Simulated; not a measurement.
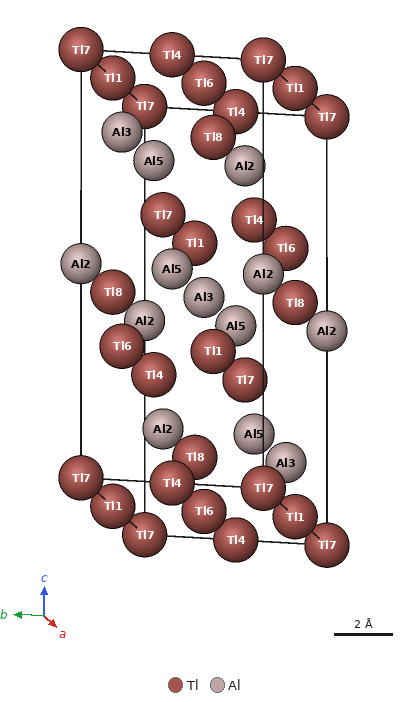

Figure 1. The starting structure (spheres-only view of the cell 3 times as large as that of the calculation, set on its symmetry axes, seen at an oblique angle; atoms are numbered from 1 in the order of the input). An atom can appear more than once, as a periodic image.

Run report: Al3Tl5, geometry relaxation (part 1 of 2)

The run: geometry relaxation of Al3Tl5 (R-3m, 8 atoms in the cell). Method and program: DFT PBEsol, scalar-relativistic, plane waves, PAW, no spin polarisation.

The structure derives from a Materials Project entry. It belongs to a series of runs on one base structure; here: 5 of 8 Al sites taken by Tl, cell and atoms relaxed. Figures and captions count atoms from 1; the log counts them from 0 in places.

**What the program printed**
```
Engine: dft, x86_64-unknown-linux-gnu
Pseudopotentials: kind: paw
Pseudopotential: Tl, paw, valence charge 13, recommended cutoff 420 eV (normal), Tl.paw
Pseudopotential: Al, paw, valence charge 3, recommended cutoff 420 eV (normal), Al.paw
Functional definition: PBEsol
  exchange = pbesol_x
  correlation = pbesol_c
Crystal: 8 atoms, lattice volume = 185.937 Å³
Basis set: ecut = 420 eV, 3695 PW (Γ), exchange–correlation on 90×90×90 points (8 copies of the dense FFT grid, shifted against one another)
Bands: 45, of which v1, the nominal top of the filled ones, is band 37 counted from 1 (36 counted from 0)
Symmetry: 12 space group operations
Space group: R-3m (ITA 166), of the structure as read, at distance tolerance 5.7e-5 Å
k-points: 65 of 512
Non-local potential: Tl, projectors of the file, l = 0: 2, l = 1: 2, l = 2: 2, l = 3: 1
Non-local potential: Al, projectors of the file, l = 0: 2, l = 1: 2, l = 2: 1
PAW form: soft (Blöchl's): semilocal exchange-correlation on the pseudo side does not see the compensation charge
PAW frozen core: Tl, regenerated for the run's functional, and the local potential with it (the file was generated under x = pbe(κ = 0.804, μ = 0.2195149727645171), c = pbe(β = 0.06672455060314922))
PAW frozen core: Al, regenerated for the run's functional, and the local potential with it (the file was generated under x = pbe(κ = 0.804, μ = 0.2195149727645171), c = pbe(β = 0.06672455060314922))
PAW one-centre angular grid: Tl, 590 points (default); XC on 64 Gauss nodes
PAW one-centre angular grid: Al, 110 points (default); XC on 64 Gauss nodes
Initial density: superposition of atomic densities (neutral atoms: chi_scale 0, normalization atom), corrected by the library's trained network
Initial wavefunctions: pseudopotential atomic-orbital guess
Functional: x = pbesol(κ = 0.804, μ = 0.12345679012345678), c = pbesol(β = 0.046)
SCF iter   1: F=—  HF=-58049.997734 eV  |F-HF|=—  |Δ(HF+E_count)|=         —  Δρ=2.76e-3  dr2=3.99e-2  ethr=1.77e-3  ⟨swp⟩=6.3  Hψ=10851  notcnv=0  defer=1
preconditioner: auto → Kerker (q_TF=auto, 2.340 Å⁻¹)  [metal: Δε(μ)=0.001 eV  Ē_g=11.396 eV  σ=0.100 eV  W_gap=0.00  n_scr=50 (ndim 8)  ℏωp=23.4 eV  f_vac=0.000  D(μ)=4.14/eV (n_scr^D=26)]
SCF iter   2: F=—  HF=-58049.992468 eV  |F-HF|=—  |Δ(HF+E_count)|=   5.27e-3  Δρ=1.61e-3  dr2=1.71e-2  ethr=5.39e-5  ⟨swp⟩=1.0  Hψ=3448  notcnv=0  defer=2
SCF iter   3: F=—  HF=-58049.987683 eV  |F-HF|=—  |Δ(HF+E_count)|=   4.78e-3  Δρ=2.72e-4  dr2=4.18e-4  ethr=2.31e-5  ⟨swp⟩=2.0  Hψ=3437  notcnv=0  defer=2
SCF iter   4: F=—  HF=-58049.987584 eV  |F-HF|=—  |Δ(HF+E_count)|=   9.90e-5  Δρ=4.53e-5  dr2=5.78e-6  ethr=5.65e-7  ⟨swp⟩=2.0  Hψ=3516  notcnv=0  defer=2
SCF iter   5: F=—  HF=-58049.987651 eV  |F-HF|=—  |Δ(HF+E_count)|=   6.74e-5  Δρ=1.32e-5  dr2=3.41e-7  ethr=7.81e-9  ⟨swp⟩=2.9  Hψ=5039  notcnv=0  defer=2
SCF iter   6: F=-58049.987651 eV  HF=-58049.987651 eV  |F-HF|=1.06e-8  |Δ(HF+E_count)|=   1.23e-8  Δρ=2.73e-6  dr2=2.12e-8  ethr=1.35e-10  ⟨swp⟩=12.0  Hψ=20028  notcnv=0
SCF 1 converged in 6 iterations: F = -58049.987651 eV  dr2 = 2.12e-8
  greatest PAW one-centre occupation: 0.961 electrons in one spin orbital (limit 2), on the Tl atom at site 6 (counted from 0), in its partial waves of l = 2
relax step   1: F+E_penalty+E_count = -58049.98765124 eV  Δ(F+E_penalty+E_count) = +0.000e0 eV  max|allowed force component| = 4.731e-29 eV/Å  Δτ_max = 0.0000 Å  P = +2.961 GPa  Ω = 185.937 Å³  (6 SCF iters, dr2 threshold 1.00e-7 eV, accepted)
Crystal: 8 atoms, lattice volume = 200.568 Å³
Basis set: ecut = 420 eV, 3839 PW (Γ), exchange–correlation on 90×90×90 points (8 copies of the dense FFT grid, shifted against one another)
Initial density: handed on by an earlier stage of this run
Initial wavefunctions: those handed on with the density
iter 1 solved again at ethr=3.69e-5 eV; its pass at ethr=3.10e-3 eV (dr2=2.73e-2 eV) is discarded
SCF iter   1: F=—  HF=-58050.081669 eV  |F-HF|=—  |Δ(HF+E_count)|=         —  Δρ=2.39e-3  dr2=2.83e-2  ethr=3.69e-5  ⟨swp⟩=1.0  Hψ=14773  notcnv=0
preconditioner: auto → Kerker (q_TF=auto, 2.311 Å⁻¹)  [metal: Δε(μ)=0.032 eV  Ē_g=11.198 eV  σ=0.100 eV  W_gap=0.17  n_scr=50 (ndim 8)  ℏωp=22.6 eV  f_vac=0.000  D(μ)=3.30/eV (n_scr^D=14)]
SCF iter   2: F=—  HF=-58050.075235 eV  |F-HF|=—  |Δ(HF+E_count)|=   6.43e-3  Δρ=1.41e-3  dr2=9.56e-3  ethr=3.69e-5  ⟨swp⟩=1.1  Hψ=2966  notcnv=0
SCF iter   3: F=—  HF=-58050.072544 eV  |F-HF|=—  |Δ(HF+E_count)|=   2.69e-3  Δρ=2.91e-4  dr2=2.85e-4  ethr=1.29e-5  ⟨swp⟩=3.0  Hψ=5436  notcnv=0
SCF iter   4: F=—  HF=-58050.072541 eV  |F-HF|=—  |Δ(HF+E_count)|=   2.88e-6  Δρ=4.69e-5  dr2=6.23e-6  ethr=3.86e-7  ⟨swp⟩=2.0  Hψ=3421  notcnv=0
SCF iter   5: F=-58050.072541 eV  HF=-58050.072541 eV  |F-HF|=7.82e-8  |Δ(HF+E_count)|=   4.29e-7  Δρ=1.09e-5  dr2=2.71e-7  ethr=1.08e-9  ⟨swp⟩=11.0  Hψ=22979  notcnv=0
SCF 2 converged in 5 iterations: F = -58050.072541 eV  dr2 = 2.71e-7
  Residual-converged pass: ⟨swp⟩=1.0  Hψ=3186  notcnv=0  max |occ|·‖R‖ = 7.0e-9 eV (tolerance 1.0e-8 eV)  dr2=2.71e-7  dr2_onsite=3.06e-9  max |Δocc| = 5.4e-10
relax step   2: F+E_penalty+E_count = -58050.07254071 eV  Δ(F+E_penalty+E_count) = -8.489e-2 eV  max|allowed force component| = 3.634e-28 eV/Å  Δτ_max = 0.0000 Å  P = -0.793 GPa  Ω = 200.568 Å³  energy of the carried Pulay correction = -4.015e-3 eV  (5 SCF iters, dr2 threshold 8.00e-7 eV, accepted)
Crystal: 8 atoms, lattice volume = 197.329 Å³
Basis set: ecut = 420 eV, 3833 PW (Γ), exchange–correlation on 90×90×90 points (8 copies of the dense FFT grid, shifted against one another)
iter 1 solved again at ethr=1.46e-6 eV; its pass at ethr=3.10e-3 eV (dr2=1.08e-3 eV) is discarded
SCF iter   1: F=—  HF=-58050.083158 eV  |F-HF|=—  |Δ(HF+E_count)|=         —  Δρ=4.87e-4  dr2=1.05e-3  ethr=1.46e-6  ⟨swp⟩=1.2  Hψ=13904  notcnv=0
preconditioner: auto → Kerker (q_TF=auto, 2.317 Å⁻¹)  [metal: Δε(μ)=0.004 eV  Ē_g=11.165 eV  σ=0.100 eV  W_gap=0.02  n_scr=50 (ndim 8)  ℏωp=22.7 eV  f_vac=0.000  D(μ)=3.27/eV (n_scr^D=14)]
SCF iter   2: F=—  HF=-58050.082908 eV  |F-HF|=—  |Δ(HF+E_count)|=   2.50e-4  Δρ=2.78e-4  dr2=3.29e-4  ethr=1.41e-6  ⟨swp⟩=1.9  Hψ=4942  notcnv=0
SCF iter   3: F=—  HF=-58050.082886 eV  |F-HF|=—  |Δ(HF+E_count)|=   2.17e-5  Δρ=6.13e-5  dr2=1.23e-5  ethr=4.44e-7  ⟨swp⟩=3.0  Hψ=5441  notcnv=0
SCF iter   4: F=-58050.082883 eV  HF=-58050.082883 eV  |F-HF|=3.41e-8  |Δ(HF+E_count)|=   3.12e-6  Δρ=9.26e-6  dr2=1.89e-7  ethr=1.08e-9  ⟨swp⟩=7.8  Hψ=20638  notcnv=0
SCF 3 converged in 4 iterations: F = -58050.082883 eV  dr2 = 1.89e-7
  greatest PAW one-centre occupation: 0.961 electrons in one spin orbital (limit 2), on the Tl atom at site 3 (counted from 0), in its partial waves of l = 2
relax step   3: F+E_penalty+E_count = -58050.08288296 eV  Δ(F+E_penalty+E_count) = -1.034e-2 eV  max|allowed force component| = 1.180e-28 eV/Å  Δτ_max = 0.0000 Å  P = -0.098 GPa  Ω = 197.329 Å³  energy of the carried Pulay correction = -3.151e-3 eV  (4 SCF iters, dr2 threshold 8.00e-7 eV, accepted)
Crystal: 8 atoms, lattice volume = 196.819 Å³
iter 1 solved again at ethr=8.38e-8 eV; its pass at ethr=3.10e-3 eV (dr2=6.20e-5 eV) is discarded
SCF iter   1: F=—  HF=-58050.083560 eV  |F-HF|=—  |Δ(HF+E_count)|=         —  Δρ=1.19e-4  dr2=4.63e-5  ethr=8.38e-8  ⟨swp⟩=3.1  Hψ=16098  notcnv=0
preconditioner: auto → Kerker (q_TF=auto, 2.318 Å⁻¹)  [metal: Δε(μ)=0.019 eV  Ē_g=11.185 eV  σ=0.100 eV  W_gap=0.11  n_scr=50 (ndim 8)  ℏωp=22.8 eV  f_vac=0.000  D(μ)=3.24/eV (n_scr^D=14)]
SCF iter   2: F=—  HF=-58050.083544 eV  |F-HF|=—  |Δ(HF+E_count)|=   1.65e-5  Δρ=7.53e-5  dr2=1.76e-5  ethr=6.26e-8  ⟨swp⟩=1.0  Hψ=2926  notcnv=0
SCF iter   3: F=—  HF=-58050.083539 eV  |F-HF|=—  |Δ(HF+E_count)|=   4.84e-6  Δρ=1.47e-5  dr2=6.64e-7  ethr=2.38e-8  ⟨swp⟩=2.8  Hψ=5260  notcnv=0
SCF iter   4: F=-58050.083539 eV  HF=-58050.083539 eV  |F-HF|=1.68e-9  |Δ(HF+E_count)|=   1.60e-7  Δρ=2.43e-6  dr2=1.05e-8  ethr=1.96e-10  ⟨swp⟩=8.3  Hψ=17119  notcnv=0
SCF 4 converged in 4 iterations: F = -58050.083539 eV  dr2 = 1.05e-8
relax step   4: F+E_penalty+E_count = -58050.08353887 eV  Δ(F+E_penalty+E_count) = -6.559e-4 eV  max|allowed force component| = 1.942e-28 eV/Å  Δτ_max = 0.0000 Å  P = +0.016 GPa  Ω = 196.819 Å³  energy of the carried Pulay correction = -3.011e-3 eV  (4 SCF iters, dr2 threshold 1.45e-7 eV, accepted)
Initial wavefunctions: pseudopotential atomic-orbital guess (no wavefunctions were taken with the density)
iter 1 solved again at ethr=2.97e-8 eV; its pass at ethr=3.10e-3 eV (dr2=2.20e-5 eV) is discarded
SCF iter   1: F=—  HF=-58050.086597 eV  |F-HF|=—  |Δ(HF+E_count)|=         —  Δρ=8.68e-5  dr2=2.72e-6  ethr=2.97e-8  ⟨swp⟩=3.2  Hψ=19414  notcnv=0
preconditioner: auto → Kerker (q_TF=auto, 2.318 Å⁻¹)  [metal: Δε(μ)=0.020 eV  Ē_g=11.187 eV  σ=0.100 eV  W_gap=0.11  n_scr=50 (ndim 8)  ℏωp=22.8 eV  f_vac=0.000  D(μ)=3.24/eV (n_scr^D=14)]
SCF iter   2: F=—  HF=-58050.086666 eV  |F-HF|=—  |Δ(HF+E_count)|=   6.95e-5  Δρ=4.41e-5  dr2=5.55e-7  ethr=3.67e-9  ⟨swp⟩=2.0  Hψ=4320  notcnv=0
SCF iter   3: F=—  HF=-58050.086667 eV  |F-HF|=—  |Δ(HF+E_count)|=   6.12e-7  Δρ=7.54e-6  dr2=2.85e-8  ethr=7.50e-10  ⟨swp⟩=2.0  Hψ=4943  notcnv=0
SCF iter   4: F=-58050.086667 eV  HF=-58050.086667 eV  |F-HF|=2.40e-10  |Δ(HF+E_count)|=   1.98e-8  Δρ=3.00e-7  dr2=2.99e-10  ethr=1.00e-12  ⟨swp⟩=5.3  Hψ=16789  notcnv=0
SCF 5 converged in 4 iterations: F = -58050.086667 eV  dr2 = 2.99e-10
  greatest PAW one-centre occupation: 0.961 electrons in one spin orbital (limit 2), on the Tl atom at site 5 (counted from 0), in its partial waves of l = 2
relax step   5: F+E_penalty+E_count = -58050.08666696 eV  Δ(F+E_penalty+E_count) = -3.128e-3 eV  max|allowed force component| = 1.380e-28 eV/Å  Δτ_max = 0.0000 Å  P = +0.017 GPa  Ω = 196.819 Å³  stress off target by 6.01e-2 GPa  SCF on the basis re-selected at this cell (its energy is not comparable with the rows above)  (4 SCF iters)
```

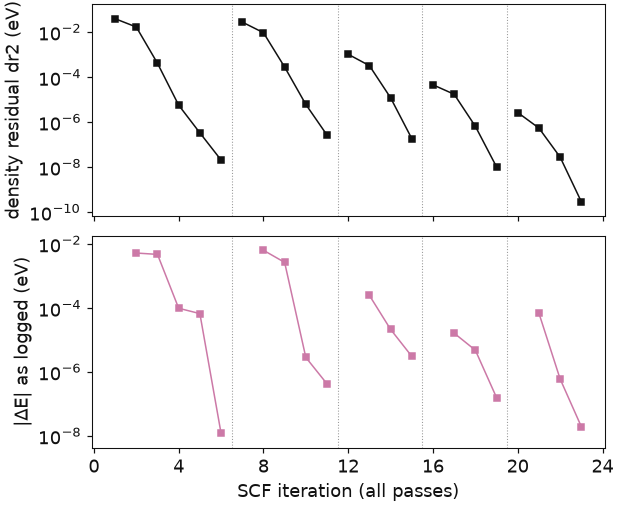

Figure 2. Convergence of the self-consistent field: density residual dr2 and size of the energy change against the SCF iteration. The dotted lines part the SCF passes of the relaxation: geometry steps, rejected trials and re-solves on a re-selected basis. The 5 passes take 4 to 6 iterations each, 23 in all.

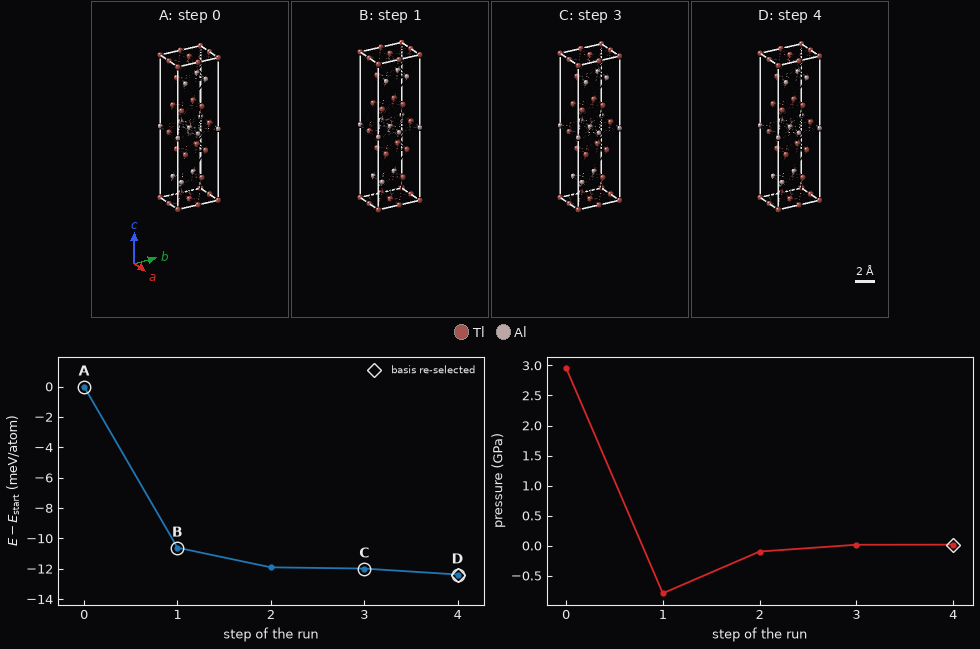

Figure 3. Frames of the relaxation (ball-and-stick view of the cell 3 times as large as that of the calculation, set on its symmetry axes, seen slightly off an axis) above the curves, on which the letters mark them (the first geometry is step 0 here and step 1 in the log).

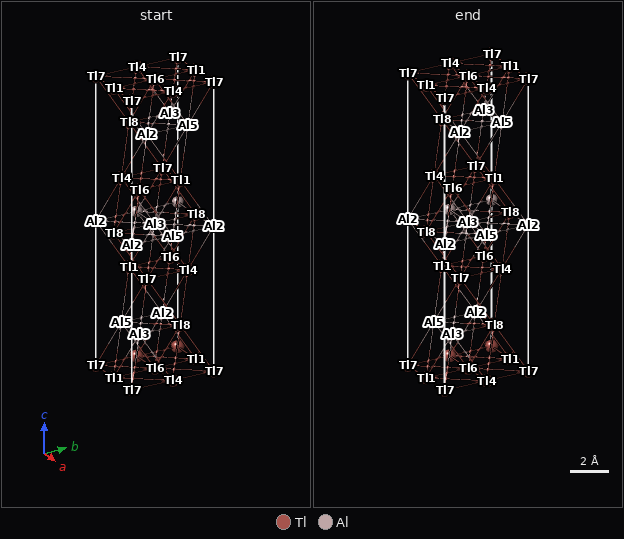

Figure 4. Before (left) and after (right) the relaxation, at one scale (ball-and-stick view of the cell 3 times as large as that of the calculation, set on its symmetry axes, seen slightly off an axis). The atoms keep their places relative to the cell (all moves are under 0.005 Å). The volume changes by +5.9 %, with a = b 6.407 → 6.554 Å (+2.3 %), c 15.693 → 15.872 Å (+1.1 %). Distances before and after: Tl1–Tl4 3.203 → 3.277 Å, Al2–Tl8 3.203 → 3.277 Å, Al2–Al3 3.203 → 3.277 Å, Al2–Tl4 3.203 → 3.252 Å. The space group stays R-3m (No. 166). After 3 geometry steps the energy has fallen by 12.0 meV per atom. All forces vanish by symmetry, so only the cell relaxes. Pressure: 2.96 GPa at the start and 0.02 GPa at the end. A last SCF at the same geometry on a re-selected plane-wave basis shifts the energy by −0.4 meV per atom. (Atoms are counted from 1 in the order of the input.)

```
basis re-selected at this cell: Δ(F+E_penalty+E_count) = -3.128e-3 eV, ΔP = +0.001 GPa vs the last step (what re-selecting the basis moved, of the pressure what is left beyond the Pulay correction that the steps carried, after the strain that the cell walked since its last selection, with what the two solves' SCF thresholds leave and, on support functions, any second-order correction that the steps lacked; it is no measure of the basis error at this ecutwfc). This SCF's stress stands 6.01e-2 GPa from its target on what of the cell is left free (relax.cell.stress_tol is 1.50e-1 GPa) and its largest allowed force component is 1.38e-28 eV/Å (relax.f_tol is 1.50e-2 eV/Å): within both
SCF converged after 4 iterations
Free energy (F): -58050.086667 eV
Harris-Foulkes:  -58050.086667 eV  (|F-HF|=2.40e-10)
Internal energy: -58050.070478 eV  (E = F + TS)
E sigma→0 (E₀):  -58050.078572 eV
Entropy (-TS):   -0.016189 eV (-2.024 meV/atom)
Fermi energy:    9.446426 eV
```

Run time: the PBEsol cell relaxation behind this (8 atoms in its input) took 99 s of wall time on one thread of Intel Xeon Platinum 8375C (Ice Lake), with a peak memory of 0.76 GiB. Launch command: `dft run input.yaml --threads 1 --pin off --max-ram 2560MiB --backend cpu --events-out ev --progress --plain --runs-dir out`. The host was shared with other jobs. The program was a development build.
